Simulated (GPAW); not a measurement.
Consider NaYS2 (R-3m).

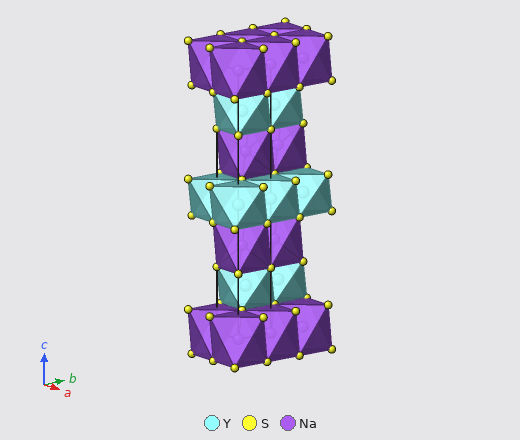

The structure (yttrium teal, sulfur yellow, sodium purple). 1×2×1 conventional cells are drawn. Some periodic images of atoms are drawn too.

```cif
data_structure
_symmetry_space_group_name_H-M 'P 1'
_symmetry_Int_Tables_number 1
_cell_length_a 7.0060
_cell_length_b 7.0060
_cell_length_c 7.0060
_cell_angle_alpha 32.836
_cell_angle_beta 32.836
_cell_angle_gamma 32.836
_cell_volume 89.95
loop_
_atom_site_label
_atom_site_type_symbol
_atom_site_fract_x
_atom_site_fract_y
_atom_site_fract_z
_atom_site_occupancy
Y1 Y 0.50000 0.50000 0.50000 1
S2 S 0.75740 0.75740 0.75740 1
S3 S 0.24260 0.24260 0.24260 1
Na4 Na 0.00000 0.00000 0.00000 1
```

Absorber: atom 4, with 6 S at 2.91 Å (octahedral, site symmetry -3m). Method: GPAW, LDA, full core hole (charged cell), 12-atom cell with 6.9 Å between holes, 4×4×4 k points, dipole transitions, Gaussian full width 0.9 eV up to 4 eV, rising linearly to 3.5 eV at 25 eV.

**Question.** What does the Na K edge look like?

Main maxima up to 24 eV above the zero (height): 3.6 eV (2.59), 11.3 eV (0.97) and 16.3 eV (0.84). A K edge sees empty p states on the absorber. The total-energy difference plus the lowest empty eigenvalue puts the zero at 1076.23 eV. One term is added: -11.92 eV, since the hole is spin-paired here and a spin-polarised one costs that much less in the free atom (computed apart). The photon energy is then 1064.31 eV. The tabulated edge of the element is 1070.8 eV. The functional and the charged cell's background leave an error in such absolute values: in the free atom LDA prices this hole 5.9 eV below PBE (computed apart), and PBE is itself good to a few eV.

The Na K spectrum (energy from the lowest empty level; intensity scaled to a mean of 1 over the first 20 eV; polarised curves are means over the symmetry-equivalent atoms):

```
E (eV)  isotropic  ε ⊥ c  ε ∥ c
  -2.0       0.00   0.00   0.00
  -0.5       0.00   0.00   0.00
   1.0       0.07   0.09   0.04
   2.5       1.04   1.03   1.07
   4.0       2.29   2.48   1.91
   5.5       1.48   1.39   1.66
   7.0       1.37   1.29   1.51
   8.5       1.07   1.04   1.14
  10.0       0.90   1.03   0.64
  11.5       0.97   0.99   0.92
  13.0       0.81   0.81   0.82
  14.5       0.78   0.83   0.67
  16.0       0.84   0.78   0.96
  17.5       0.79   0.66   1.05
  19.0       0.75   0.71   0.83
  20.5       0.69   0.75   0.58
  22.0       0.57   0.62   0.46
  23.5       0.57   0.58   0.54
  25.0       0.58   0.58   0.58
  26.5       0.53   0.56   0.48
  28.0       0.51   0.56   0.41
  29.5       0.53   0.56   0.47
  31.0       0.52   0.53   0.51
```

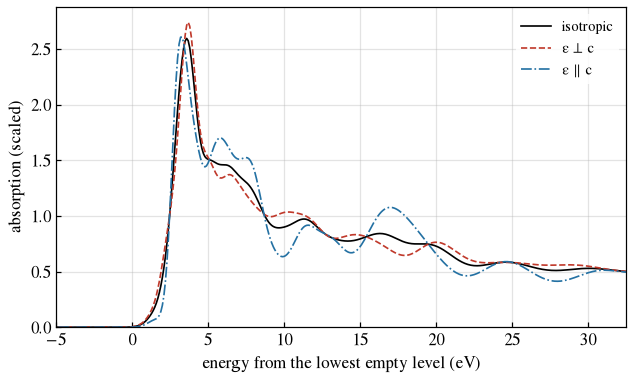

The Na K edge.

The mesh is coarse (0.28 Å⁻¹ between points), so small maxima may be mesh ripples. The structure is a published determination, not relaxed.

Measured cost of the runs behind these results (GPAW, LDA, NaYS2, cutoff 500 eV), all on 4 MPI ranks of Arm Neoverse V2, shared host:

| run | atoms | k-mesh | spectrum's k-mesh | empty bands | core hole | wall time |
| --- | --- | --- | --- | --- | --- | --- |
| SCF | 4 | 7×7×7 | – | – | – | 55 s |
| core-level spectrum | 12 | 3×3×3 | 4×4×4 | 178 | FCH | 7.2 min |

[Banner, clock and machine lines of the logs are left out without a mark of their own.]

[Logs are printed without paths, hosts, clocks, repeated set-up lines and the standing remarks that a program may print on its own settings, such as how far it seeks lower states.]

[Hosts, paths, dates, database ids (printed as entryN), source tags and the programs' standing remarks are cut or masked in the printed files.]

[Lists of maxima count a maximum above −3 eV only where it reaches 4 % of the highest in the window and stands out from its surroundings by 2 % of it (1.5 % where it reaches 55 %); shoulders and weaker maxima are passed over, and of the rest the first, up to two pre-edge ones and the few strongest are named.]
